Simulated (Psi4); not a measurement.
**C3H5Cl (SMILES C/C=C/Cl) at HF/cc-pVDZ**

Aim: the energy change on altering one bond length of C3H5Cl at HF/cc-pVDZ, from 2 runs. 

Program for the calculation: Psi4 1.11.

1 further run of the same task is left out (it didn't finish).

**Measured values to compare with.**

NIST CCCBDB quotes, for the gas: dipole moment 1.97 D.

How close the calculation comes is told below.

## (1) The molecule

C3H5Cl has 9 atoms, charge 0, and is taken as a singlet. SMILES: `C/C=C/Cl`. The shape is that of a PBE0-D4/def2-TZVP optimisation.

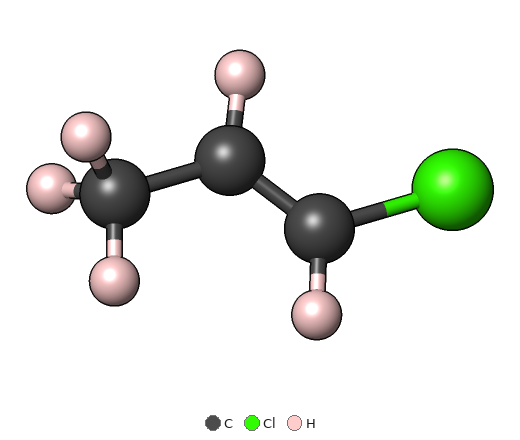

Viewed from a chosen angle; carbon dark grey, chlorine green, hydrogen pink.

## (2) A single-point energy at HF/cc-pVDZ

Contents of input.json:

```json
{
 "schema_name": "qcschema_input",
 "schema_version": 1,
 "molecule": {
  "schema_name": "qcschema_molecule",
  "schema_version": 2,
  "symbols": ["C", "C", "C", "Cl", "H", "H", "H", "H", "H"],
  "geometry": [0.32886904, 2.04415454, -0.91039446, 0.15034661, -0.74583711, -0.58806387, -0.51343859, -1.84102788, 1.55838155, -0.71975889, -5.06913364, 1.93354887, -0.9438804, 2.69592108, -2.40409068, -0.15210406, 3.04436768, 0.82794571, 2.24083724, 2.60033874, -1.46795815, 0.591352, -1.92736947, -2.20791821, -0.98224185, -0.80139505, 3.25851145],
  "molecular_charge": 0,
  "molecular_multiplicity": 1,
  "fix_symmetry": "c1",
  "fix_com": true,
  "fix_orientation": true
 },
 "driver": "energy",
 "model": {
  "method": "scf",
  "basis": "cc-pVDZ"
 },
 "keywords": {
  "puream": true,
  "e_convergence": 1e-09,
  "d_convergence": 1e-08,
  "scf_type": "pk"
 }
}
```

On the command line:

```console
$ psi4 --qcschema input.json -n 1 --memory 2200MB
```

stdout, shortened:

```text
[...]
  Running in c1 symmetry.
[...]
  Nuclear repulsion =  142.331544729731547
[...]
  Multiplicity = 1
[...]
  Nalpha       = 20
  Nbeta        = 20
[...]
    Number of basis functions: 85
[...]
   @RHF iter   1:  -575.91956093948090   -4.31208e-01   4.07195e-03 DIIS/ADIIS
[...]
   @RHF iter  12:  -576.00432145468335   -9.32232e-12   6.37994e-09 DIIS
[...]
    Orbital Energies [Eh]
    ---------------------
    Doubly Occupied:
       1A   -104.827067     2A    -11.291236     3A    -11.253528
       4A    -11.243109     5A    -10.554295     6A     -8.021962
       7A     -8.018485     8A     -8.018439     9A     -1.157066
      10A     -1.057242    11A     -0.924389    12A     -0.773800
      13A     -0.634345    14A     -0.622219    15A     -0.582143
      16A     -0.536575    17A     -0.513712    18A     -0.499474
      19A     -0.445368    20A     -0.353206
[...]
  @RHF Final Energy:  -576.00432145468335
   => Energetics <=
    Nuclear Repulsion Energy =            142.3315447297315472
    One-Electron Energy =               -1074.0164109259067118
    Two-Electron Energy =                 355.6805447414917580
    Total Energy =                       -576.0043214546833497
[...]
 Multipole Moments:
 ------------------------------------------------------------------------------------
     Multipole            Electronic (a.u.)      Nuclear  (a.u.)        Total (a.u.)
 ------------------------------------------------------------------------------------
 L = 1.  Multiply by 2.5417464519 to convert [e a0] to [Debye]
 Dipole X            :         11.7807207          -11.6872758            0.0934449
 Dipole Y            :         84.6270631          -83.8196716            0.8073915
 Dipole Z            :        -31.4720619           31.2363602           -0.2357017
 Magnitude           :                                                    0.8462673
[...]
```

The result, in JSON:

```text
{
 "driver": "energy",
 "model": {
  "method": "scf",
  "basis": "cc-pVDZ"
 },
 "success": true,
 "return_result": -576.0043214546833,
 "properties": {
  "calcinfo_nbasis": 85,
  "calcinfo_nmo": 85,
  "calcinfo_nalpha": 20,
  "calcinfo_nbeta": 20,
  "calcinfo_natom": 9,
  "nuclear_repulsion_energy": 142.33154472973155,
  "return_energy": -576.0043214546833,
  "scf_one_electron_energy": -1074.0164109259067,
  "scf_two_electron_energy": 355.68054474149176,
  "scf_dipole_moment": [0.09344485782264833, 0.807391511631252, -0.23570170642812727],
  "scf_total_energy": -576.0043214546833,
  "scf_iterations": 12
 }
}
```

It took 8.1 s on 1 thread of Intel Xeon Platinum 8259CL at 2.50GHz (Skylake/Cascade Lake), shared host; peak memory 0.37 GiB.

## (3) The distorted shape: energy and gradient at HF/cc-pVDZ

Contents of c3h5cl.xyz:

```xyz
9
C3H5Cl
C      0.595531     1.777162    -1.844744
C      0.501061     0.300762    -1.674174
C     -0.271700    -0.974230     0.824660
Cl    -0.380880    -2.682470     1.023190
H     -0.077979     2.122062    -2.635174
H      0.341011     2.306452    -0.924854
H      1.607301     2.071482    -2.139794
H      0.734431    -0.324478    -2.531364
H     -0.519780    -0.424080     1.724330
```

Contents of calc.py:

```python
import psi4

psi4.set_memory('2200 MB')
psi4.set_num_threads(1)
psi4.core.set_output_file('c3h5cl.out', False)

with open('c3h5cl.xyz') as f:
    atoms = ''.join(f.readlines()[2:])
m = psi4.geometry('0 1\n' + atoms + 'symmetry c1\nno_reorient\nno_com')

psi4.set_options({
    'reference': 'rhf',
    'puream': True,
    'e_convergence': 1e-09,
    'd_convergence': 1e-08,
    'scf_type': 'pk',
})

result, w = psi4.gradient('hf/cc-pVDZ', return_wfn=True)
print('gradient / Eh bohr^-1')
print(result.np.round(6))
print(f'energy = {w.energy():.10f} Eh')
for k, v in sorted(psi4.core.scalar_variables().items()):
    print(f'{k:45s} {v:18.10f}')
```

On the command line:

```console
$ python calc.py
```

c3h5cl.out, shortened:

```text
[...]
  Running in c1 symmetry.
[...]
  Nuclear repulsion =  116.206599073272614
[...]
  Multiplicity = 1
[...]
  Nalpha       = 20
  Nbeta        = 20
[...]
    Number of basis functions: 85
[...]
   @RHF iter   1:  -575.21335760907652   -7.40973e-01   7.71026e-03 ADIIS/DIIS
[...]
   @RHF iter  20:  -575.63520481214971   -1.98952e-11   7.17435e-09 DIIS
[...]
  @RHF Final Energy:  -575.63520481214971
   => Energetics <=
    Nuclear Repulsion Energy =            116.2065990732726135
    One-Electron Energy =               -1021.1301059561974398
    Two-Electron Energy =                 329.2883020707750461
    Total Energy =                       -575.6352048121498228
[...]
 Multipole Moments:
 ------------------------------------------------------------------------------------
     Multipole            Electronic (a.u.)      Nuclear  (a.u.)        Total (a.u.)
 ------------------------------------------------------------------------------------
 L = 1.  Multiply by 2.5417464519 to convert [e a0] to [Debye]
 Dipole X            :         -1.3148623            1.0570674           -0.2577949
 Dipole Y            :         62.8200579          -62.7925529            0.0275050
 Dipole Z            :         10.8541029           -9.9743033            0.8797996
 Magnitude           :                                                    0.9172034
[...]
  -Total Gradient:
     Atom            X                  Y                   Z
    ------   -----------------  -----------------  -----------------
       1        0.012044752527    -0.001082414006    -0.040981625638
       2       -0.021287920656    -0.032112982706     0.068995194436
       3       -0.011424435754     0.005224504665     0.039414227071
       4        0.001570722274    -0.022291475936    -0.007604151777
       5        0.007429077268     0.000327971831    -0.001792755586
       6       -0.000717381966    -0.007590795551     0.001657044171
       7       -0.005249580004     0.000724950596    -0.005523867881
       8        0.012294750384     0.047470744591    -0.036932453765
       9        0.005340015927     0.009329496487    -0.017231611024
[...]
```

On the terminal:

```text
gradient / Eh bohr^-1
[[ 0.012045 -0.001082 -0.040982]
 [-0.021288 -0.032113  0.068995]
 [-0.011424  0.005225  0.039414]
 [ 0.001571 -0.022291 -0.007604]
 [ 0.007429  0.000328 -0.001793]
 [-0.000717 -0.007591  0.001657]
 [-0.00525   0.000725 -0.005524]
 [ 0.012295  0.047471 -0.036932]
 [ 0.00534   0.009329 -0.017232]]
energy = -575.6352048121 Eh
CURRENT ENERGY                                   -575.6352048121
CURRENT REFERENCE ENERGY                         -575.6352048121
DD SOLVATION ENERGY                                 0.0000000000
HF KINETIC ENERGY                                 575.4764489944
HF POTENTIAL ENERGY                             -1151.1116538066
HF TOTAL ENERGY                                  -575.6352048121
HF VIRIAL RATIO                                     2.0002758685
NUCLEAR REPULSION ENERGY                          116.2065990733
ONE-ELECTRON ENERGY                             -1021.1301059562
PCM POLARIZATION ENERGY                             0.0000000000
PE ENERGY                                           0.0000000000
SCF ITERATION ENERGY                             -575.6352048121
SCF ITERATIONS                                     20.0000000000
SCF TOTAL ENERGY                                 -575.6352048121
TWO-ELECTRON ENERGY                               329.2883020708
```

Run time: 18 s. Hardware: 1 thread of Intel Xeon Platinum 8259CL at 2.50GHz (Skylake/Cascade Lake), shared host; peak memory 0.37 GiB.

## (4) Summary of results

Level: HF/cc-pVDZ.

```
                                                         quantity          value
                                        first shape: total energy  -576.00432 Eh
                                       first shape: dipole moment         2.15 D
                                         first shape: HOMO energy       -9.61 eV
                                         first shape: LUMO energy        4.39 eV
                                       first shape: HOMO–LUMO gap       14.00 eV
                                    distorted shape: total energy  -575.63520 Eh
                                   distorted shape: dipole moment         2.33 D
                                     distorted shape: HOMO energy       -6.87 eV
                                     distorted shape: LUMO energy        0.93 eV
                                   distorted shape: HOMO–LUMO gap        7.80 eV
                        distorted shape: largest force on an atom     4.064 eV/Å
energy change with the C2–C3 bond stretched from 1.323 to 2.910 Å      10.044 eV
```

**Reading.** One bond (distorted shape) is far stretched, which a spin-restricted single reference describes badly; a broken-symmetry solution may lie lower. With the C2–C3 bond stretched from 1.323 to 2.910 Å the energy rises by 10.04 eV (232 kcal/mol). The first shape isn't relaxed at this level, so the change isn't measured from a minimum. A restricted reference can't describe the breaking bond well at this length. Experiment gives 1.97 D for the dipole moment (NIST CCCBDB), so the computed value is 0.18 D (9 %) too high.
